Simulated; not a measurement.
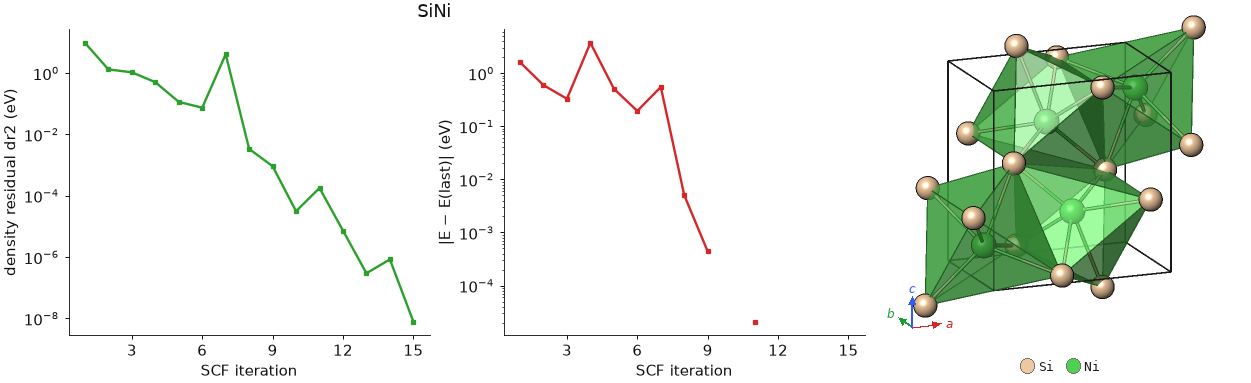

Beside the plot: the structure in its conventional cell.

The plot shows the SCF iterations of a calculation: density residual dr2, distance of the Harris–Foulkes energy from its last value. Energy differences below 3 × 10⁻⁶ eV aren't drawn. dr2 is the charge part; the magnetisation has a residual of its own.

SiNi (8 atoms in the cell), run with an electronic-structure code.

```
crystal:
  lattice:
    - [5.1731, 0.0, 0.0]
    - [0.0, 3.3381, 0.0]
    - [0.0, 0.0, 5.6049]
  atoms:
    - { symbol: Si, position: [0.3214146184, 0.75, 0.0828435824] }
    - { symbol: Si, position: [0.1785853816, 0.25, 0.5828435824] }
    - { symbol: Si, position: [0.8214146184, 0.75, 0.4171564176] }
    - { symbol: Si, position: [0.6785853816, 0.25, 0.9171564176] }
    - { symbol: Ni, position: [0.0083521785, 0.25, 0.1878148043] }
    - { symbol: Ni, position: [0.4916478215, 0.75, 0.6878148043] }
    - { symbol: Ni, position: [0.5083521785, 0.25, 0.3121851957] }
    - { symbol: Ni, position: [0.9916478215, 0.75, 0.8121851957] }
basis:
  ecutwfc: 420
kpoints:
  mp_grid: { grid: [8, 10, 6] }
hamiltonian:
  xc: pbe
scf:
  occupations: { method: gaussian, width: 0.1 }
  eigensolver: { kind: davidson }
output:
  forces: true
  eigenvalues: true
  stress: true
magnetization:
  spin_polarized: true
```

Launched with:
```bash
dft run input.yaml --threads 2 --pin off --max-ram 5120MiB --backend cpu --events-out ev --progress --plain --runs-dir out
```

> Was self-consistency reached?

Converged, in 15 iterations. The residual falls unevenly and jumps up by a factor of two or more 3 times on the way down, most sharply at step 7 (by a factor of about 60). From the first spectrum the program read the system as a metal and chose the Kerker preconditioner.

Time and hardware: the run behind this (8 atoms in its input) took 55 s of wall time on 2 threads of Intel Xeon Platinum 8488C (Sapphire Rapids), with a peak memory of 0.96 GiB. The host was shared with other jobs. The program was a development build.
